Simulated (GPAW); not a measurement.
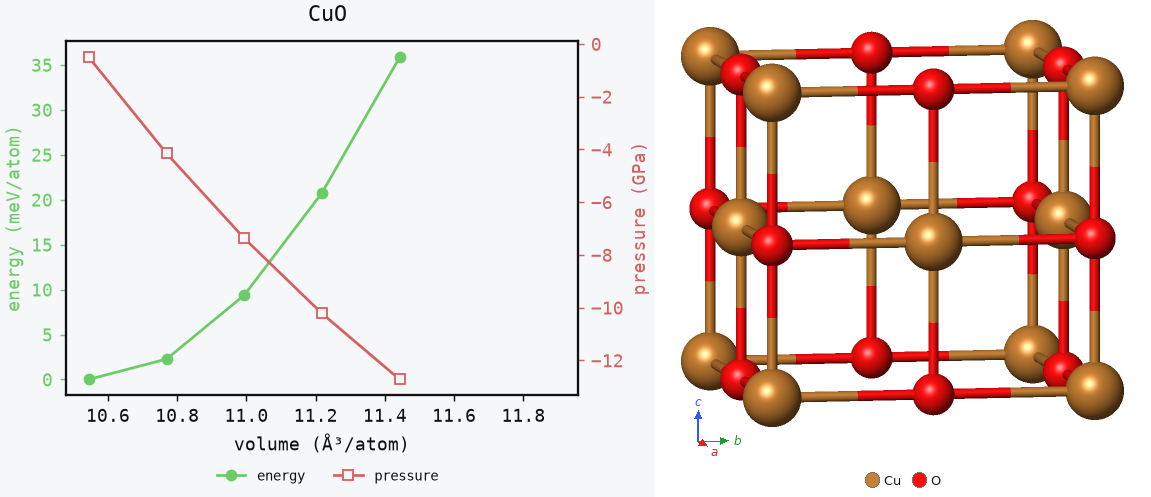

The picture above shows the energy and pressure against volume for CuO, space group P4/mmm (No. 123). The conventional cell is drawn beside the plot.

The given structure:
```
CELL_PARAMETERS angstrom
4.16094 0.00000 0.00000
0.00000 4.16094 0.00000
0.00000 0.00000 3.88764
ATOMIC_POSITIONS crystal
Cu 0.50000 0.00000 0.50000
Cu 0.00000 0.50000 0.50000
Cu 0.00000 0.00000 0.00000
O 0.00000 0.00000 0.50000
O 0.50000 0.00000 0.00000
O 0.00000 0.50000 0.00000
```

Computed with GPAW 26.7.0: PAW DFT in plane waves, on a grid or in atomic orbitals, no spin polarisation; energies at scaled volumes of the given cell, shape and fractions fixed, counted from the fit's minimum, third-order Birch-Murnaghan fit. Level: LDA.

- k mesh: 4×4×5
- occupations: Fermi–Dirac
- smearing width: 0.05 eV
- potentials: GPAW PAW data sets (gpaw data 1.2.1)
- wave cutoff: 800 eV
- program settings: basis pw

The points at volume 11.67 Å³/atom and 11.89 Å³/atom are left out of the plot. What values does the calculation give there?

```json
{"volume (Å³/atom)": "11.67", "energy (meV/atom)": "54.31", "pressure (GPa)": "-14.94"}
{"volume (Å³/atom)": "11.89", "energy (meV/atom)": "75.66", "pressure (GPa)": "-16.88"}
```

Note: the fit and the printed pressures don't fully agree, or the minimum lies near the end of the range; shape and atomic fractions are frozen while scaling, which makes layered, chain and framework solids too stiff.

Time and hardware: the LDA equation of state behind this (6 atoms in its input) needed 6.8 min of wall time on one thread of Arm Neoverse V2. The host was shared, so the time is rough.
